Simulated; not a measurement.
## InP: what the settings do to the optical spectrum

How far do the settings move the optical read-outs of InP? The cell comes from an older database entry, whose edges can differ from later determinations, mostly by under a per cent.

Program: an electronic-structure code. Level of theory: DFT, PBE, plane-wave PAW, default files, scalar-relativistic, independent-particle optical response without local fields. Results are calculated unless marked as measured.

The database entry behind the starting cell differs from later determinations by our own check (0.1 to 0.3 % short, probably kX units), so it need not match the best structure at ambient conditions.

### Step 1. Set-up

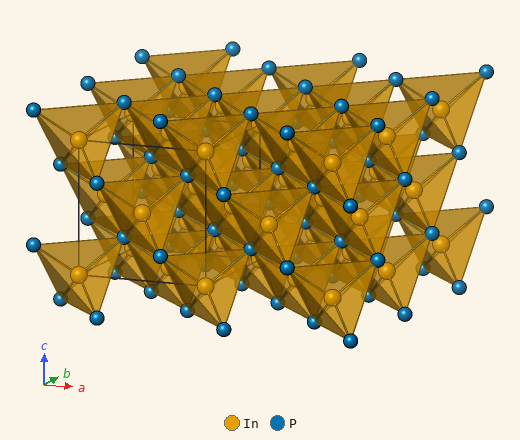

Start, viewed slightly off an axis; indium orange, phosphorus blue. 2×2×1 cells are drawn. This picture shows the conventional cell, with its axes. Some periodic images of atoms are drawn too.

### Step 2. Spectrum

With the density converged, the vertical transitions are summed over the zone.

File input.yaml:

```yaml
crystal:
  lattice:
    - [0.0, 2.9305, 2.9305]
    - [2.9305, 0.0, 2.9305]
    - [2.9305, 2.9305, 0.0]
  atoms:
    - { symbol: In, position: [0.0, 0.0, 0.0] }
    - { symbol: P, position: [0.75, 0.75, 0.75] }
kpoints:
  mp_grid: { grid: [7, 7, 7] }
scf:
  occupations: { method: fixed }
hamiltonian:
  xc: pbe
  pseudopotentials: { kind: paw }
output:
  optics:
    e_range: [0, 14]
    de: 0.05
    sigma: 0.1
    nscf_kmesh: { grid: [8, 8, 8] }
    bands: { spectra_wanted_up_to: 14 }
```

Started as:

```
$ dft run input.yaml --threads 4 --pin off --max-ram 8192MiB --backend cpu --events-out ev --progress --plain --runs-dir out
```

Numbers of over 12 decimals in the logs are rounded to 6 here.

Log:

```text
[...]
Crystal: 2 atoms, lattice volume = 50.333 Å³
Basis set: ecut = 420 eV, 941 PW (Γ)
Bands: 13, of which v1, the nominal top of the filled ones, is band 9 counted from 1 (8 counted from 0)
[...]
Space group: F-43m (ITA 216), of the structure as read, at distance tolerance 3.7e-5 Å
k-points: 20 of 343 (time reversal used)
[...]
preconditioner: auto → none  [insulator: Δε(μ)=0.702 eV  Ē_g=14.743 eV  n_scr=14 (ndim 8)  ℏωp=22.2 eV  f_vac=0.021  ε∞_Penn≈3.3]
[...]
SCF 1 converged in 8 iterations: F = -6353.978111 eV  dr2 = 9.81e-12
[...]
SCF converged after 8 iterations
Free energy (F): -6353.978111 eV
[...]
Fermi energy:    6.998129 eV
[...]
(head of the table of spectra)
# eps_inf(xx yy zz) = 11.395245 11.395245 11.395245
# eps_inf_bands = all
# eps_inf_summed_bands(xx yy zz) = 11.288509 11.288509 11.288509
# eps_inf_completed(xx yy zz) = 11.395245 11.395245 11.395245
# k_sum = mesh_cells
# eps2_relative_error = 0.0031
# eps_inf_relative_error = 0.0037
# f_sum_n_eff(xx yy zz) = 10.570179 10.570179 10.570179 of n_electrons = 18.000000
# f_sum_n_eff_momentum_only(xx yy zz) = 9.015540 9.015540 9.015540
# n_bands = 27
# n_bands_set_by = photon_energy
# valid_up_to_ev = 22.526777
# evaluated_top_ev = 40.500000
# all_electron_strengths = true
# band_completion = completed
# lanczos_steps = 9
# wanted_up_to_ev = 14.000000
# change_inside_cells = 0.0008 (estimated)
```

Wall time 9.9 s (4 threads of Intel Xeon at 2.50GHz (Skylake/Cascade Lake), shared host); peak memory 0.55 GiB; 35 s of CPU time.

This step gave:

| Item | Value |
| --- | --- |
| electronic dielectric constant ε∞, mean over x, y and z (by symmetry where fewer were run) | 11.40 |
| absorption onset, first axis (α over 10⁴ cm⁻¹, or the direct gap if that lies higher) | 0.8228 eV |
| main peak of Im epsilon, first axis | 4.297 eV |
| photocurrent from vertical transitions in a film 500 nm thick on a perfect mirror (two passes), AM1.5G, no front reflection, all carriers collected | 54.07 mA/cm² |
| least direct gap on the mesh | 0.7148 eV |
| bands summed | 27 |
| spectra valid up to | 22.53 eV |
| program's estimate of the k-sum error in Im epsilon | 0.31 % |
| electrons in the f-sum | 10.57 |

The Im ε, any direction has structure finer than the step of the table below, so its rows give means over 1 eV, whole bins alone (the curve runs from 0 to 14 eV). Peaks (eV: height): 2.5: 12.6, 4.3: 32.4, 5.6: 12.7.

The Im ε, any direction by photon energy; means over each step:

```
photon energy (eV)  Im ε, any direction
                 1                 1.12
                 2                 4.18
                 3                 10.2
                 4                 17.9
                 5                 11.7
                 6                 8.51
                 7                 3.85
                 8                 2.47
                 9                 1.54
                10                 1.11
                11                0.651
                12                0.477
                13                0.387
```

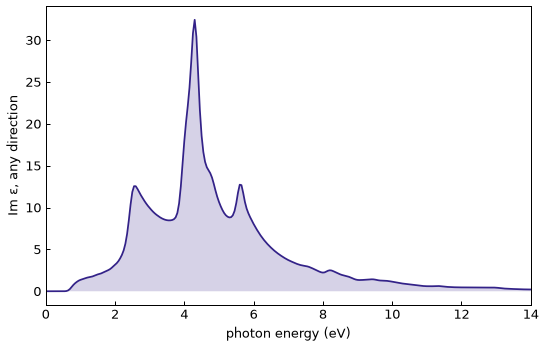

Im ε, any direction against photon energy.

### Step 3. Scissors of 0.4 eV

The gap is opened by hand; the transitions move up and the static response falls.

input.yaml, as its differences from that of step 2:

```diff
@@ -20,2 +20,3 @@
     sigma: 0.1
+    scissors: 0.4
     nscf_kmesh: { grid: [8, 8, 8] }
```

Log:

```text
[...]
Crystal: 2 atoms, lattice volume = 50.333 Å³
Basis set: ecut = 420 eV, 941 PW (Γ)
Bands: 13, of which v1, the nominal top of the filled ones, is band 9 counted from 1 (8 counted from 0)
[...]
k-points: 20 of 343 (time reversal used)
[...]
SCF 1 converged in 8 iterations: F = -6353.978111 eV  dr2 = 9.81e-12
[...]
SCF converged after 8 iterations
Free energy (F): -6353.978111 eV
[...]
Fermi energy:    6.998129 eV
[...]
(head of the table of spectra)
# eps_inf(xx yy zz) = 10.288798 10.288798 10.288798
# eps_inf_bands = all
# eps_inf_summed_bands(xx yy zz) = 10.178530 10.178530 10.178530
# eps_inf_completed(xx yy zz) = 10.288798 10.288798 10.288798
# k_sum = mesh_cells
# eps2_relative_error = 0.0031
# eps_inf_relative_error = 0.0037
# f_sum_n_eff(xx yy zz) = 10.335086 10.335086 10.335086 of n_electrons = 18.000000
# f_sum_n_eff_momentum_only(xx yy zz) = 8.913199 8.913199 8.913199
# n_bands = 26
# n_bands_set_by = photon_energy
# valid_up_to_ev = 22.276952
# evaluated_top_ev = 40.050000
# all_electron_strengths = true
# band_completion = completed
# lanczos_steps = 9
# wanted_up_to_ev = 14.000000
# change_inside_cells = 0.0008 (estimated)
```

Run time: 12 s. Hardware: 4 threads; peak memory 0.54 GiB.

Read-outs, printed or worked out from the files:

```
electronic dielectric constant ε∞, mean over x, y and z (by symmetry where fewer were run)                                                          : 10.29
absorption onset, first axis (α over 10⁴ cm⁻¹, or the direct gap if that lies higher)                                                               : 1.165 eV
main peak of Im epsilon, first axis                                                                                                                 : 4.697 eV
photocurrent from vertical transitions in a film 500 nm thick on a perfect mirror (two passes), AM1.5G, no front reflection, all carriers collected : 40.96 mA/cm²
least direct gap on the mesh                                                                                                                        : 1.115 eV
bands summed                                                                                                                                        : 26
spectra valid up to                                                                                                                                 : 22.28 eV
electrons in the f-sum                                                                                                                              : 10.34
```

The Im ε has structure finer than the step of the table below, so its rows give means over 1 eV, whole bins alone (the curve runs from 0 to 14 eV). Peaks (eV: height): base run 2.5: 12.6, 4.3: 32.4, 5.6: 12.7; scissors of 0.4 eV 3.0: 12.6, 4.7: 32.4, 6.0: 12.7.

The runs together. Im ε against photon energy; means over each step:

```
photon energy (eV)  base run  scissors of 0.4 eV
                 1      1.12               0.427
                 2      4.18                2.26
                 3      10.2                9.29
                 4      17.9                10.7
                 5      11.7                18.7
                 6      8.51                9.72
                 7      3.85                5.03
                 8      2.47                2.83
                 9      1.54                1.91
                10      1.11                1.30
                11     0.651               0.782
                12     0.477               0.534
                13     0.387               0.446
```

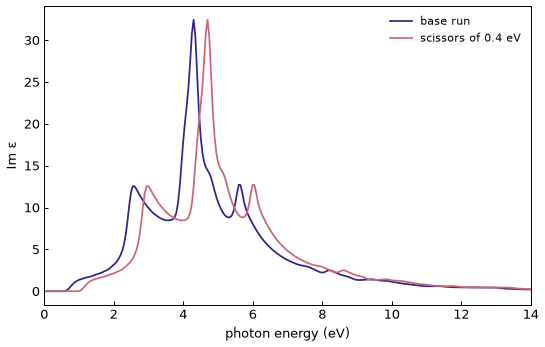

Im ε, plotted against photon energy.

ε∞ goes from 11.4 to 10.3, the least direct gap goes from 0.715 to 1.11 eV, the onset goes from 0.823 to 1.16 eV and the main peak goes from 4.30 to 4.70 eV, at about the same cost.

### Step 4. Scissors of 0.8 eV

input.yaml, as its differences from that of step 3:

```diff
@@ -20,3 +20,3 @@
     sigma: 0.1
-    scissors: 0.4
+    scissors: 0.8
     nscf_kmesh: { grid: [8, 8, 8] }
```

Log:

```text
[...]
Crystal: 2 atoms, lattice volume = 50.333 Å³
Basis set: ecut = 420 eV, 941 PW (Γ)
Bands: 13, of which v1, the nominal top of the filled ones, is band 9 counted from 1 (8 counted from 0)
[...]
k-points: 20 of 343 (time reversal used)
[...]
SCF 1 converged in 8 iterations: F = -6353.978111 eV  dr2 = 9.81e-12
[...]
SCF converged after 8 iterations
Free energy (F): -6353.978111 eV
[...]
Fermi energy:    6.998129 eV
[...]
(head of the table of spectra)
# eps_inf(xx yy zz) = 9.439389 9.439389 9.439389
# eps_inf_bands = all
# eps_inf_summed_bands(xx yy zz) = 9.330185 9.330185 9.330185
# eps_inf_completed(xx yy zz) = 9.439389 9.439389 9.439389
# k_sum = mesh_cells
# eps2_relative_error = 0.0031
# eps_inf_relative_error = 0.0037
# f_sum_n_eff(xx yy zz) = 10.335086 10.335086 10.335086 of n_electrons = 18.000000
# f_sum_n_eff_momentum_only(xx yy zz) = 8.913199 8.913199 8.913199
# n_bands = 26
# n_bands_set_by = photon_energy
# valid_up_to_ev = 22.676952
# evaluated_top_ev = 40.450000
# all_electron_strengths = true
# band_completion = completed
# lanczos_steps = 8
# wanted_up_to_ev = 14.000000
# change_inside_cells = 0.0005 (estimated)
```

It took 12 s on 4 threads; peak memory 0.55 GiB.

Read-outs, printed or worked out from the files:

* electronic dielectric constant ε∞, mean over x, y and z (by symmetry where fewer were run): 9.439
* absorption onset, first axis (α over 10⁴ cm⁻¹, or the direct gap if that lies higher): 1.534 eV
* main peak of Im epsilon, first axis: 5.097 eV
* photocurrent from vertical transitions in a film 500 nm thick on a perfect mirror (two passes), AM1.5G, no front reflection, all carriers collected: 27.10 mA/cm²
* least direct gap on the mesh: 1.515 eV
* spectra valid up to: 22.68 eV

The Im ε has structure finer than the step of the table below, so its rows give means over 1 eV, whole bins alone (the curve runs from 0 to 14 eV). Peaks (eV: height): base run 2.5: 12.6, 4.3: 32.4, 5.6: 12.7; scissors of 0.8 eV 3.4: 12.5, 5.1: 32.4, 6.4: 12.7.

The runs together. Table of Im ε by photon energy; means over each step:

```
photon energy (eV)  base run  scissors of 0.8 eV
                 1      1.12              0.0136
                 2      4.18                1.54
                 3      10.2                6.21
                 4      17.9                9.47
                 5      11.7                19.3
                 6      8.51                10.9
                 7      3.85                7.06
                 8      2.47                3.46
                 9      1.54                2.27
                10      1.11                1.42
                11     0.651                1.00
                12     0.477               0.601
                13     0.387               0.461
```

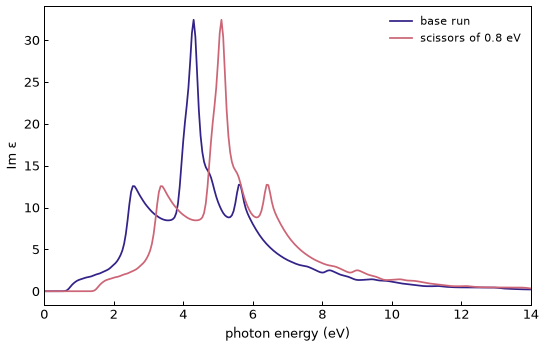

Im ε, plotted against photon energy.

ε∞ goes from 11.4 to 9.44, the least direct gap goes from 0.715 to 1.51 eV, the onset goes from 0.823 to 1.53 eV and the main peak goes from 4.30 to 5.10 eV, at about the same cost.

### Step 5. Scissors of 1.2 eV

A scissors shift moves all empty bands up rigidly, as a cheap stand-in for the quasiparticle correction.

input.yaml, as its differences from that of step 4:

```diff
@@ -20,3 +20,3 @@
     sigma: 0.1
-    scissors: 0.8
+    scissors: 1.2
     nscf_kmesh: { grid: [8, 8, 8] }
```

Log:

```text
[...]
Crystal: 2 atoms, lattice volume = 50.333 Å³
Basis set: ecut = 420 eV, 941 PW (Γ)
Bands: 13, of which v1, the nominal top of the filled ones, is band 9 counted from 1 (8 counted from 0)
[...]
k-points: 20 of 343 (time reversal used)
[...]
SCF 1 converged in 8 iterations: F = -6353.978111 eV  dr2 = 9.81e-12
[...]
SCF converged after 8 iterations
Free energy (F): -6353.978111 eV
[...]
Fermi energy:    6.998129 eV
[...]
(head of the table of spectra)
# eps_inf(xx yy zz) = 8.755175 8.755175 8.755175
# eps_inf_bands = all
# eps_inf_summed_bands(xx yy zz) = 8.641570 8.641570 8.641570
# eps_inf_completed(xx yy zz) = 8.755175 8.755175 8.755175
# k_sum = mesh_cells
# eps2_relative_error = 0.0031
# eps_inf_relative_error = 0.0037
# f_sum_n_eff(xx yy zz) = 10.096962 10.096962 10.096962 of n_electrons = 18.000000
# f_sum_n_eff_momentum_only(xx yy zz) = 8.812277 8.812277 8.812277
# n_bands = 25
# n_bands_set_by = photon_energy
# valid_up_to_ev = 22.706832
# evaluated_top_ev = 39.900000
# all_electron_strengths = true
# band_completion = completed
# lanczos_steps = 8
# wanted_up_to_ev = 14.000000
# change_inside_cells = 0.0006 (estimated)
```

Run time: 11 s. Hardware: 4 threads; peak memory 0.54 GiB.

Read-outs, printed or worked out from the files:

* electronic dielectric constant ε∞, mean over x, y and z (by symmetry where fewer were run): 8.755
* absorption onset, first axis (α over 10⁴ cm⁻¹, or the direct gap if that lies higher): 1.915 eV
* main peak of Im epsilon, first axis: 5.497 eV
* photocurrent from vertical transitions in a film 500 nm thick on a perfect mirror (two passes), AM1.5G, no front reflection, all carriers collected: 15.99 mA/cm²
* least direct gap on the mesh: 1.915 eV
* bands summed: 25
* spectra valid up to: 22.71 eV
* electrons in the f-sum: 10.10

The Im ε has structure finer than the step of the table below, so its rows give means over 0.5 eV, whole bins alone (the curve runs from 0 to 14 eV). Peaks (eV: height): base run 2.55: 12.6, 4.30: 32.4, 5.60: 12.7; scissors of 1.2 eV 3.75: 12.5, 5.50: 32.4, 6.80: 12.7.

The runs together. Table of Im ε by photon energy; means over each step:

```
photon energy (eV)  base run  scissors of 1.2 eV
               0.5    0.0668                   0
               1.0      1.27                   0
               1.5      2.01              3.1e-4
               2.0      3.29               0.707
               2.5      10.1                1.74
               3.0      10.0                2.59
               3.5      8.61                6.80
               4.0      17.9                11.2
               4.5      21.3                8.92
               5.0      11.0                11.4
               5.5      10.6                25.2
               6.0      8.17                13.3
               6.5      5.27                9.49
               7.0      3.76                10.2
               7.5      2.99                6.20
               8.0      2.39                4.26
               8.5      2.06                3.24
               9.0      1.44                2.55
               9.5      1.36                2.29
              10.0      1.13                1.63
              10.5     0.823                1.38
              11.0     0.620                1.24
              11.5     0.559               0.934
              12.0     0.467               0.678
              12.5     0.450               0.597
              13.0     0.406               0.484
              13.5     0.271               0.460
```

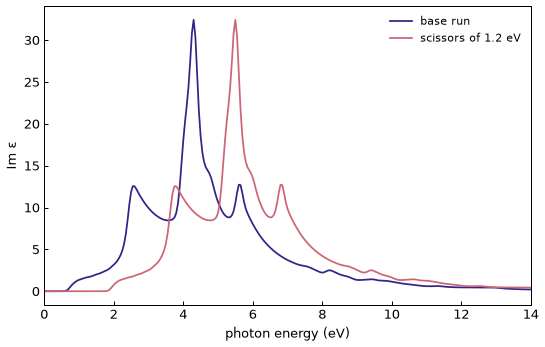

Im ε against photon energy.

ε∞ goes from 11.4 to 8.76, the least direct gap goes from 0.715 to 1.91 eV, the onset goes from 0.823 to 1.91 eV and the main peak goes from 4.30 to 5.50 eV, at about the same cost.

### Step 6. Scissors of 1.6 eV

input.yaml, as its differences from that of step 5:

```diff
@@ -20,3 +20,3 @@
     sigma: 0.1
-    scissors: 1.2
+    scissors: 1.6
     nscf_kmesh: { grid: [8, 8, 8] }
```

Log:

```text
[...]
Crystal: 2 atoms, lattice volume = 50.333 Å³
Basis set: ecut = 420 eV, 941 PW (Γ)
Bands: 13, of which v1, the nominal top of the filled ones, is band 9 counted from 1 (8 counted from 0)
[...]
k-points: 20 of 343 (time reversal used)
[...]
SCF 1 converged in 8 iterations: F = -6353.978111 eV  dr2 = 9.81e-12
[...]
SCF converged after 8 iterations
Free energy (F): -6353.978111 eV
[...]
Fermi energy:    6.998129 eV
[...]
(head of the table of spectra)
# eps_inf(xx yy zz) = 8.186310 8.186310 8.186310
# eps_inf_bands = all
# eps_inf_summed_bands(xx yy zz) = 8.073634 8.073634 8.073634
# eps_inf_completed(xx yy zz) = 8.186310 8.186310 8.186310
# k_sum = mesh_cells
# eps2_relative_error = 0.0031
# eps_inf_relative_error = 0.0037
# f_sum_n_eff(xx yy zz) = 10.096962 10.096962 10.096962 of n_electrons = 18.000000
# f_sum_n_eff_momentum_only(xx yy zz) = 8.812277 8.812277 8.812277
# n_bands = 25
# n_bands_set_by = photon_energy
# valid_up_to_ev = 23.106832
# evaluated_top_ev = 40.300000
# all_electron_strengths = true
# band_completion = completed
# lanczos_steps = 8
# wanted_up_to_ev = 14.000000
# change_inside_cells = 0.0005 (estimated)
```

It took 12 s on 4 threads; peak memory 0.54 GiB; 40 s of CPU time.

Read-outs, printed or worked out from the files:

```
electronic dielectric constant ε∞, mean over x, y and z (by symmetry where fewer were run)                                                          : 8.186
absorption onset, first axis (α over 10⁴ cm⁻¹, or the direct gap if that lies higher)                                                               : 2.315 eV
main peak of Im epsilon, first axis                                                                                                                 : 5.897 eV
photocurrent from vertical transitions in a film 500 nm thick on a perfect mirror (two passes), AM1.5G, no front reflection, all carriers collected : 8.484 mA/cm²
least direct gap on the mesh                                                                                                                        : 2.315 eV
spectra valid up to                                                                                                                                 : 23.11 eV
```

The Im ε has structure finer than the step of the table below, so its rows give means over 0.5 eV, whole bins alone (the curve runs from 0 to 14 eV). Peaks (eV: height): base run 2.55: 12.6, 4.30: 32.4, 5.60: 12.7; scissors of 1.6 eV 4.15: 12.5, 5.90: 32.4, 7.20: 12.7.

The runs together. Table of Im ε by photon energy; means over each step:

```
photon energy (eV)  base run  scissors of 1.6 eV
               0.5    0.0668                   0
               1.0      1.27                   0
               1.5      2.01                   0
               2.0      3.29             0.00849
               2.5      10.1               0.997
               3.0      10.0                1.87
               3.5      8.61                2.89
               4.0      17.9                8.56
               4.5      21.3                10.6
               5.0      11.0                8.72
               5.5      10.6                14.2
               6.0      8.17                23.9
               6.5      5.27                12.1
               7.0      3.76                10.0
               7.5      2.99                9.18
               8.0      2.39                5.71
               8.5      2.06                3.99
               9.0      1.44                3.11
               9.5      1.36                2.44
              10.0      1.13                2.20
              10.5     0.823                1.52
              11.0     0.620                1.38
              11.5     0.559                1.19
              12.0     0.467               0.877
              12.5     0.450               0.643
              13.0     0.406               0.582
              13.5     0.271               0.473
```

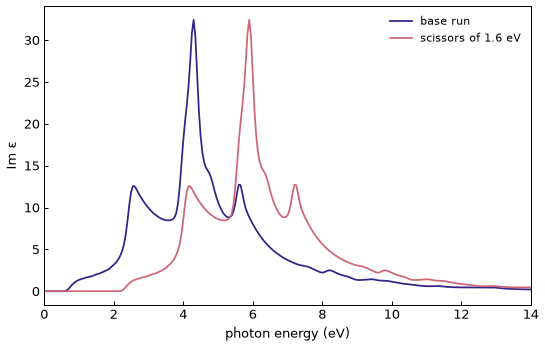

Im ε, plotted against photon energy.

ε∞ goes from 11.4 to 8.19, the least direct gap goes from 0.715 to 2.31 eV, the onset goes from 0.823 to 2.31 eV and the main peak goes from 4.30 to 5.90 eV, at about the same cost.

(Continued in part 2 of 2.)

[Logs are printed without paths, hosts, clocks, repeated set-up lines and the standing remarks that a program may print on its own settings, such as how far it seeks lower states.]

[Hosts, paths, dates, database ids (printed as entryN), source tags and the programs' standing remarks are cut or masked in the printed files.]
